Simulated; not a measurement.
# Zn17CoO18 (charge −1): geometry relaxation (part 1 of 3)

System: Zn17CoO18 (defect cell, 36 atoms in the cell, total charge −1).
Method: DFT PBE, scalar-relativistic, plane waves, PAW, spin-polarised.

The structure derives from a Materials Project entry. It belongs to a series of runs on one base structure; here: Co on a Zn site (b), charge -1, atoms relaxed at the host's cell, started again with a moment of 4 μB. Figures and captions count atoms from 1; the log counts them from 0 in places.

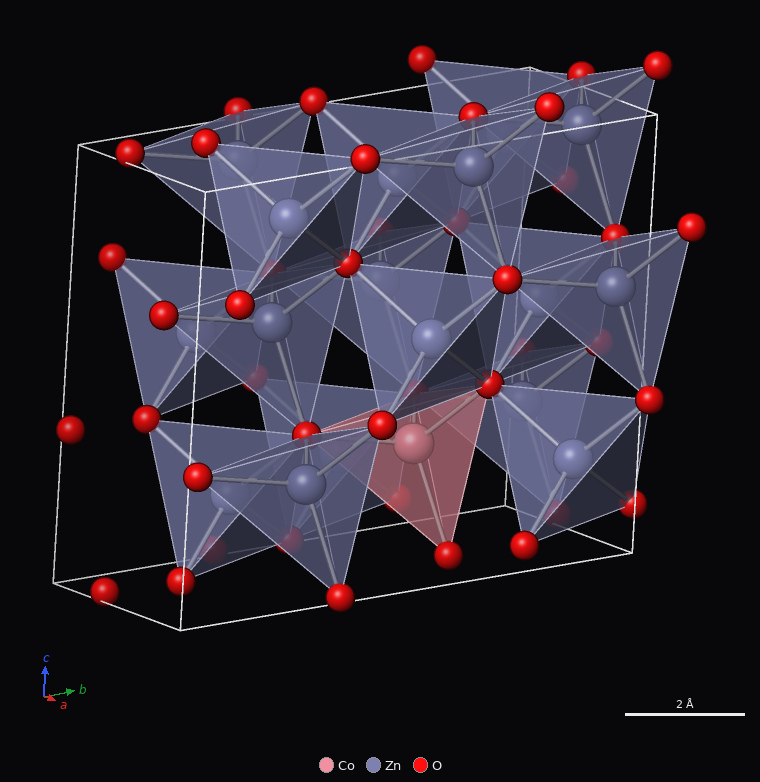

**Figure 1.** The starting structure (polyhedral view of the cell of the calculation, seen slightly off an axis; polyhedra are completed across the faces of the cell). An atom can appear more than once, as a periodic image.

**Input file**
```yaml
crystal:
  lattice:
    - [-4.9190861691, -2.8400357239, 5.2932331742]
    - [4.9190861691, -2.8400357239, 5.2932331742]
    - [1.0e-10, 5.6800714478, 5.2932331742]
  atoms:
    - { symbol: Co, position: [0.6102540973, 0.6103497091, 0.2770853771], spin: 4.0 }
    - { symbol: Zn, position: [0.61152761, 0.27797717, 0.6113686434] }
    - { symbol: Zn, position: [0.2779272166, 0.9445872532, 0.278322861] }
    - { symbol: Zn, position: [0.9445981874, 0.27801506, 0.2782650964] }
    - { symbol: Zn, position: [0.2779761294, 0.6114301189, 0.6113700015] }
    - { symbol: Zn, position: [0.6115687926, 0.9446112503, 0.9447188873] }
    - { symbol: Zn, position: [0.2780057057, 0.2779629631, 0.9447192892] }
    - { symbol: Zn, position: [0.9446429365, 0.9446605318, 0.6114523472] }
    - { symbol: Zn, position: [0.944610256, 0.6115112108, 0.9448048091] }
    - { symbol: Zn, position: [0.5560256317, 0.2226267832, 0.2227295948] }
    - { symbol: Zn, position: [0.5559410034, 0.8884724556, 0.5552138081] }
    - { symbol: Zn, position: [0.2226786692, 0.5559411129, 0.222677541] }
    - { symbol: Zn, position: [0.8884682401, 0.8885400592, 0.2227070025] }
    - { symbol: Zn, position: [0.2223809812, 0.2224985556, 0.5559069389] }
    - { symbol: Zn, position: [0.5559904316, 0.5559494478, 0.8894740353] }
    - { symbol: Zn, position: [0.2224921209, 0.8891904799, 0.8892476241] }
    - { symbol: Zn, position: [0.8884234439, 0.556169546, 0.5552655086] }
    - { symbol: Zn, position: [0.88921295, 0.2225030046, 0.8891788068] }
    - { symbol: O, position: [0.7363415131, 0.736395306, 0.4030327866] }
    - { symbol: O, position: [0.7375375357, 0.4044261899, 0.7378432632] }
    - { symbol: O, position: [0.4043233421, 0.0711173952, 0.4042982622] }
    - { symbol: O, position: [0.0710238889, 0.4044859772, 0.4043074873] }
    - { symbol: O, position: [0.4043547444, 0.7375099743, 0.7378669057] }
    - { symbol: O, position: [0.7375593569, 0.0711458309, 0.071067691] }
    - { symbol: O, position: [0.4043283725, 0.4042791258, 0.0710569616] }
    - { symbol: O, position: [0.0710638878, 0.0710223138, 0.7378030641] }
    - { symbol: O, position: [0.0711028934, 0.7375721394, 0.0711519259] }
    - { symbol: O, position: [0.6818648401, 0.3500177264, 0.3486085717] }
    - { symbol: O, position: [0.6818023819, 0.0151906232, 0.6819392148] }
    - { symbol: O, position: [0.3499537892, 0.6818559336, 0.3486449009] }
    - { symbol: O, position: [0.0151689097, 0.0152145647, 0.3486197963] }
    - { symbol: O, position: [0.3489010924, 0.3488085524, 0.6820706714] }
    - { symbol: O, position: [0.6818532888, 0.6819038485, 0.0167717383] }
    - { symbol: O, position: [0.3489175243, 0.0153034982, 0.0156754201] }
    - { symbol: O, position: [0.0152069639, 0.6818595072, 0.6820148517] }
    - { symbol: O, position: [0.0153670197, 0.3488646782, 0.0156232583] }
  host:
    lattice:
      - [3.2793907794, 0.0, 0.0]
      - [-1.6396953897, 2.8400357239, 0.0]
      - [0.0, 0.0, 5.2932331742]
    atoms:
      - { symbol: Zn, position: [0.6666666667, 0.3333333333, 0.5006044116] }
      - { symbol: Zn, position: [0.3333333333, 0.6666666667, 0.0006044116] }
      - { symbol: O, position: [0.6666666667, 0.3333333333, 0.8797055884] }
      - { symbol: O, position: [0.3333333333, 0.6666666667, 0.3797055884] }
total_charge: -1
basis:
  ecutwfc: 420
  xc_grid: 2
kpoints:
  mp_grid: { grid: [2, 2, 2], shift: [0.5, 0.5, 0.5] }
hamiltonian:
  xc: pbe
scf:
  occupations: { method: gaussian, width: 0.01 }
output:
  forces: true
  stress: false
  eigenvalues: true
  populations: true
  charged_corrections:
    defect_position: [0.61131258, 0.61131258, 0.27797925]
    epsilon: [[10.5528, 0.0, 0.0], [0.0, 10.5528, 0.0], [0.0, 0.0, 11.5878]]
  write_density: true
  write_potential: true
  elf: true
  volumetric_format: npy
magnetization:
  spin_polarized: true
relax:
  adjacent_minimum: "off"
  f_tol: 0.025
  max_steps: 45
```

Machine: 4 threads of Intel Xeon (Granite Rapids), 32 GiB of memory available, shared host.

Run as:
```bash
dft run input.yaml --threads 4 --pin off --max-ram 10240MiB --backend cpu --events-out ev --progress --plain --runs-dir out
```

**Log**
```
Warning: where an SCF of this run starts from atoms to list the orders of its open shells, Co (site 0, from 0) starts with 3.00 μB on its 3d shell, in the place of the 4.00 μB that the deck gives it: its open shells can hold no more by Hund's first rule. To start from spheres of the given moment, type scf.initial_density.shell_occupations: []
Engine: dft, x86_64-unknown-linux-gnu
Pseudopotentials: kind: paw
Pseudopotential: Co, paw, valence charge 17, recommended cutoff 420 eV (normal), Co.paw
Pseudopotential: Zn, paw, valence charge 12, recommended cutoff 420 eV (normal), Zn.paw
Pseudopotential: O, paw, valence charge 6, recommended cutoff 420 eV (normal), O.paw
Functional definition: PBE
  parameter kappa = 0.804
  parameter beta = 0.06672455060314922
  exchange = pbe_x(kappa = kappa, mu = beta*pi^2/3)
  correlation = pbe_c(beta = beta)
Crystal: 36 atoms, lattice volume = 443.691 Å³
Basis set: ecut = 420 eV, 8645 PW (Γ), exchange–correlation on 108×108×108 points (8 copies of the dense FFT grid, shifted against one another)
Bands: 203, of which v1, the nominal top of the filled ones, is band 165 counted from 1 (164 counted from 0)
Symmetry: 1 space group operations
Space group: P1 (ITA 1), of the structure as read, at distance tolerance 7.6e-5 Å
Magnetic group: BNS 1.1 (UNI 1), of the structure as read, at distance tolerance 7.6e-5 Å
k-points: 4 of 8 (time reversal used)
Non-local potential: Co, projectors of the file, l = 0: 3, l = 1: 2, l = 2: 3, l = 3: 1
Non-local potential: Zn, projectors of the file, l = 0: 2, l = 1: 2, l = 2: 3, l = 3: 1
Non-local potential: O, projectors of the file, l = 0: 2, l = 1: 2, l = 2: 1
PAW form: soft (Blöchl's): semilocal exchange-correlation on the pseudo side does not see the compensation charge
PAW one-centre angular grid: Co, 590 points (default); XC on 64 Gauss nodes
PAW one-centre angular grid: Zn, 590 points (default); XC on 64 Gauss nodes
PAW one-centre angular grid: O, 110 points (default); XC on 64 Gauss nodes
Initial density: superposition of atomic densities (chi_scale 0.1, normalization cell, long waves kept (reshape's long-wave potential 0.02 eV rms))
Starting moments: Σ|m| = 4 μB on 1 of 36 sites
Initial wavefunctions: pseudopotential atomic-orbital guess
Functional: x = pbe(κ = 0.804, μ = 0.2195149727645171), c = pbe(β = 0.06672455060314922)
SCF iter   1: F=—  HF=-71763.687678 eV  |F-HF|=—  |Δ(HF+E_count)|=         —  Δρ=5.43e-2 (↑4.50e-2 ↓5.43e-2)  dr2=2.44e1  dr2_m=5.22e-1  M=2.500 μB ∫|m|=2.786 μB  β_m=0.30  ethr=3.10e-3  ⟨swp⟩=5.9  Hψ=5804  notcnv=0  defer=2
Mixer restart at iter 1: flushing history
preconditioner: auto → Resta (q_TF=auto, 2.597 Å⁻¹)  ε∞=6.7  [insulator: Δε(μ)=0.203 eV  Ē_g=13.282 eV  σ=0.010 eV  W_gap=0.67  n_scr=130 (ndim 8)  ℏωp=31.6 eV  f_vac=0.001  D(μ)=38.57/eV (n_scr^D=450)  ε∞_Penn≈6.7]
spin=Collinear: Resta preconditioning applied to the charge; magnetization (m = ρ↑ − ρ↓) channel mixes plain (no charge-response kernel on spin).
SCF iter   2: F=—  HF=-71760.802983 eV  |F-HF|=—  |Δ(HF+E_count)|=    2.88e0  Δρ=2.64e-2 (↑2.32e-2 ↓2.64e-2)  dr2=6.00e0  dr2_m=1.78e-1  M=2.500 μB ∫|m|=3.163 μB  β_m=0.40  ethr=3.10e-3  ⟨swp⟩=2.6  Hψ=3253  notcnv=0  defer=254
SCF iter   3: F=—  HF=-71759.906455 eV  |F-HF|=—  |Δ(HF+E_count)|=   8.97e-1  Δρ=1.22e-2 (↑1.00e-2 ↓1.22e-2)  dr2=1.52e0  dr2_m=5.13e-2  M=2.500 μB ∫|m|=3.179 μB  β_m=0.53  ethr=1.82e-3  ⟨swp⟩=2.0  Hψ=1903  notcnv=0  defer=254
SCF iter   4: F=—  HF=-71759.716882 eV  |F-HF|=—  |Δ(HF+E_count)|=   1.90e-1  Δρ=4.38e-3 (↑4.38e-3 ↓3.90e-3)  dr2=1.77e-1  dr2_m=8.31e-4  M=2.500 μB ∫|m|=3.262 μB  β_m=0.52  ethr=4.62e-4  ⟨swp⟩=2.5  Hψ=3006  notcnv=0  defer=254
SCF iter   5: F=—  HF=-71759.736368 eV  |F-HF|=—  |Δ(HF+E_count)|=         —  Δρ=2.12e-3 (↑2.06e-3 ↓2.12e-3)  dr2=5.05e-2  dr2_m=1.25e-4  M=2.500 μB ∫|m|=3.260 μB  β_m=0.52  ethr=5.35e-5  ⟨swp⟩=2.6  Hψ=3256  notcnv=0  defer=254
Mixer restart at iter 5: flushing history
SCF iter   6: F=—  HF=-71759.760098 eV  |F-HF|=—  |Δ(HF+E_count)|=   2.37e-2  Δρ=1.34e-3 (↑1.21e-3 ↓1.34e-3)  dr2=2.12e-2  dr2_m=9.98e-5  M=2.500 μB ∫|m|=3.269 μB  β_m=0.76  ethr=1.53e-5  ⟨swp⟩=3.0  Hψ=2994  notcnv=0  defer=254
SCF iter   7: F=—  HF=-71759.781953 eV  |F-HF|=—  |Δ(HF+E_count)|=   2.19e-2  Δρ=1.01e-3 (↑1.01e-3 ↓1.01e-3)  dr2=1.01e-2  dr2_m=8.99e-6  M=2.500 μB ∫|m|=3.272 μB  β_m=0.60  ethr=6.44e-6  ⟨swp⟩=2.5  Hψ=3006  notcnv=0  defer=254
SCF iter   8: F=—  HF=-71759.778449 eV  |F-HF|=—  |Δ(HF+E_count)|=   3.50e-3  Δρ=1.72e-4 (↑1.72e-4 ↓1.61e-4)  dr2=4.58e-4  dr2_m=1.02e-5  M=2.500 μB ∫|m|=3.277 μB  β_m=0.80  ethr=3.06e-6  ⟨swp⟩=2.5  Hψ=3161  notcnv=0  defer=254
SCF iter   9: F=—  HF=-71759.779403 eV  |F-HF|=—  |Δ(HF+E_count)|=   9.54e-4  Δρ=2.25e-4 (↑1.50e-4 ↓2.25e-4)  dr2=4.59e-4  dr2_m=8.04e-6  M=2.500 μB ∫|m|=3.273 μB  β_m=0.83  ethr=1.39e-7  ⟨swp⟩=2.0  Hψ=3072  notcnv=0  defer=254
SCF iter  10: F=—  HF=-71759.779459 eV  |F-HF|=—  |Δ(HF+E_count)|=   5.63e-5  Δρ=1.10e-4 (↑1.10e-4 ↓1.04e-4)  dr2=1.06e-4  dr2_m=2.39e-7  M=2.500 μB ∫|m|=3.275 μB  β_m=0.75  ethr=1.39e-7  ⟨swp⟩=2.0  Hψ=2963  notcnv=0  defer=254
SCF iter  11: F=—  HF=-71759.779474 eV  |F-HF|=—  |Δ(HF+E_count)|=   1.48e-5  Δρ=5.23e-5 (↑4.70e-5 ↓5.23e-5)  dr2=2.72e-5  dr2_m=9.75e-8  M=2.500 μB ∫|m|=3.275 μB  β_m=0.88  ethr=3.21e-8  ⟨swp⟩=2.0  Hψ=2957  notcnv=0  defer=254
SCF iter  12: F=-71759.779475 eV  HF=-71759.779479 eV  |F-HF|=4.75e-6  |Δ(HF+E_count)|=   5.31e-6  Δρ=2.85e-5 (↑1.82e-5 ↓2.85e-5)  dr2=6.19e-6  dr2_m=1.61e-7  M=2.500 μB ∫|m|=3.275 μB  ethr=4.73e-9  ⟨swp⟩=15.0  Hψ=16803  notcnv=0
SCF 1 converged in 12 iterations: F = -71759.779475 eV  dr2 = 6.19e-6
  greatest PAW one-centre occupation: 1.003 electrons in one spin orbital (limit 2), on the Co atom at site 0 (counted from 0), in its partial waves of l = 1
relax step   1: F+E_penalty+E_count = -71759.77947461 eV  Δ(F+E_penalty+E_count) = +0.000e0 eV  max|allowed force component| = 4.817e-3 eV/Å  Δτ_max = 0.0000 Å  (12 SCF iters, dr2 threshold 1.56e-5 eV, accepted)
Initial density: handed on by an earlier stage of this run
Starting moments: Σ|m| = 4 μB on 1 of 36 sites; this step starts from the density that it was given
Initial wavefunctions: those handed on with the density
iter 1 solved again at ethr=7.71e-10 eV; its pass at ethr=3.10e-3 eV (dr2=2.54e-6 eV) is discarded
SCF iter   1: F=—  HF=-71759.779479 eV  |F-HF|=—  |Δ(HF+E_count)|=         —  Δρ=1.67e-5 (↑1.67e-5 ↓1.50e-5)  dr2=2.54e-6  dr2_m=7.98e-9  M=2.500 μB ∫|m|=3.275 μB  β_m=0.65  ethr=7.71e-10  ⟨swp⟩=1.0  Hψ=3828  notcnv=0
preconditioner: auto → Resta (q_TF=auto, 2.597 Å⁻¹)  ε∞=7.6  [insulator: Δε(μ)=0.079 eV  Ē_g=12.339 eV  σ=0.010 eV  W_gap=0.66  n_scr=130 (ndim 8)  ℏωp=31.6 eV  f_vac=0.033  D(μ)=38.56/eV (n_scr^D=450)  ε∞_Penn≈7.6]
spin=Collinear: Resta preconditioning applied to the charge; magnetization (m = ρ↑ − ρ↓) channel mixes plain (no charge-response kernel on spin).
SCF iter   2: F=—  HF=-71759.779479 eV  |F-HF|=—  |Δ(HF+E_count)|=   3.10e-7  Δρ=8.48e-6 (↑8.48e-6 ↓6.18e-6)  dr2=7.17e-7  dr2_m=1.21e-8  M=2.500 μB ∫|m|=3.275 μB  β_m=0.39  ethr=7.71e-10  ⟨swp⟩=2.0  Hψ=2945  notcnv=0
SCF iter   3: F=—  HF=-71759.779479 eV  |F-HF|=—  |Δ(HF+E_count)|=   2.24e-7  Δρ=3.48e-6 (↑2.91e-6 ↓3.48e-6)  dr2=2.16e-7  dr2_m=2.53e-9  M=2.500 μB ∫|m|=3.275 μB  β_m=0.69  ethr=2.17e-10  ⟨swp⟩=2.0  Hψ=2945  notcnv=0
SCF iter   4: F=—  HF=-71759.779479 eV  |F-HF|=—  |Δ(HF+E_count)|=   3.25e-7  Δρ=1.95e-6 (↑1.95e-6 ↓1.74e-6)  dr2=4.16e-8  dr2_m=2.04e-10  M=2.500 μB ∫|m|=3.275 μB  β_m=0.60  ethr=6.54e-11  ⟨swp⟩=2.0  Hψ=2945  notcnv=0
SCF iter   5: F=-71759.779479 eV  HF=-71759.779479 eV  |F-HF|=8.63e-9  |Δ(HF+E_count)|=   4.71e-9  Δρ=1.72e-6 (↑8.32e-7 ↓1.72e-6)  dr2=1.73e-8  dr2_m=9.96e-10  M=2.500 μB ∫|m|=3.275 μB  ethr=1.26e-11  ⟨swp⟩=6.9  Hψ=10421  notcnv=0
SCF 2 converged in 5 iterations: F = -71759.779479 eV  dr2 = 1.73e-8
relax step   2: F+E_penalty+E_count = -71759.77947926 eV  Δ(F+E_penalty+E_count) = -4.645e-6 eV  max|allowed force component| = 4.888e-3 eV/Å  Δτ_max = 0.0000 Å  (5 SCF iters, accepted)
```

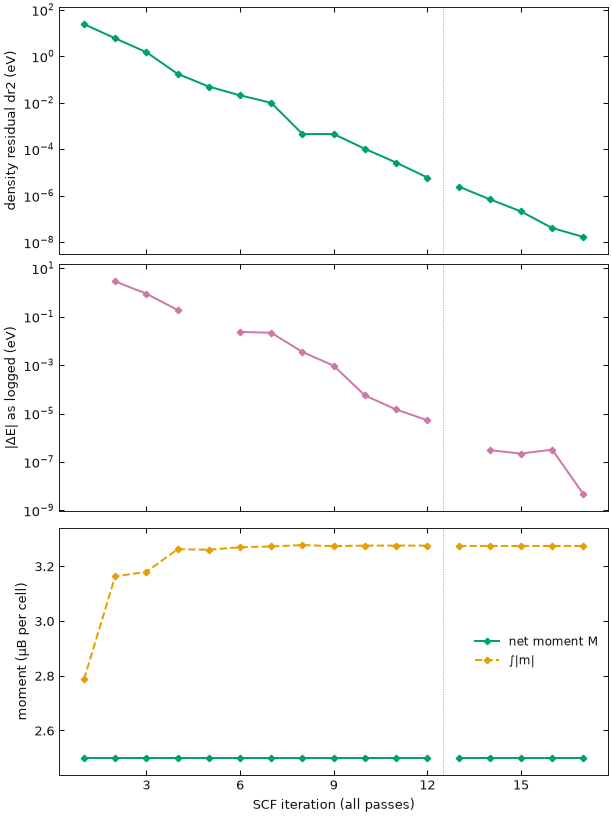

**Figure 2.** Convergence of the self-consistent field: density residual dr2, size of the energy change and magnetic moment against the SCF iteration. The dotted lines part the SCF passes of the relaxation: geometry steps, rejected trials and re-solves on a re-selected basis. The passes take 12 and 5 iterations. The net moment stays at 2.5 μB per cell.

```
SCF converged after 5 iterations
Magnetization: 2.5000 μB (166.2500 up, 163.7500 down)
Absolute magnetization: 3.2702 μB (∫|ρ↑−ρ↓|, with the PAW one-centre terms)
Spin contamination: 0.4373 ħ² per cell (⟨S²⟩ above its minimum at these occupations)
Per-site moments (μB) at R_I (Å): [(2.296293863325642, 0.818549022756958), (0.0007572592755181282, 0.8246841400451397), (0.0007631590684271198, 0.8248163886540891), (0.00075681654784246, 0.8247636976092926), (0.0007615952658900334, 0.8247075797546037), (0.0007615453184252549, 0.8248038266339391), (-0.0017253940589555688, 0.8248314106668287), (-0.0023265406690652878, 0.8250277879182611), (0.0007559021045852015, 0.8247596664078822), (3.217386755123276e-5, 0.8244070902342723), (-0.0003777595138773193, 0.8247273048537892), (3.3389149162776594e-5, 0.8244793406952116), (-0.00037607012316947136, 0.8246396693575104), (-0.0019944714300293848, 0.8243242032058092), (3.316040111131095e-5, 0.8244475563792429), (-0.001993819629913066, 0.8243701924191705), (-0.0003707473398531038, 0.8245688087931132), (-0.001995923313250863, 0.8243696432148983), (0.05897650033464459, 0.8245688087931132), (-0.00888049346849301, 0.8244475563792429), (-0.008878444277177126, 0.8245847641905795), (-0.00887699653198293, 0.8244932408273574), (-0.008881517145658976, 0.8246287805694398), (-0.00887767328111652, 0.8244070902342723), (-0.009228942495055422, 0.8248250484406776), (-0.009310542537773402, 0.8243242032058092), (-0.008877939224824606, 0.8244793406952116), (0.06377794916466903, 0.8186704819969809), (-0.003469191749916417, 0.8248387286978808), (0.06382137394071132, 0.818549022756958), (-0.0034638047771029935, 0.8248212549679106), (-0.009631538018260185, 0.8246841400451397), (0.06379571753550965, 0.8186254699763276), (-0.00963361228353443, 0.8248038266339391), (-0.003463847671044501, 0.8249136057032785), (-0.009630922343805328, 0.8247596664078822)]
Free energy (F): -71759.779479 eV
```

The PBE relaxation behind this (36 atoms in its input) took 47 s on 4 threads of Intel Xeon 6975P-C (Granite Rapids). The machine was shared, so the time is rough. The program was a development build.
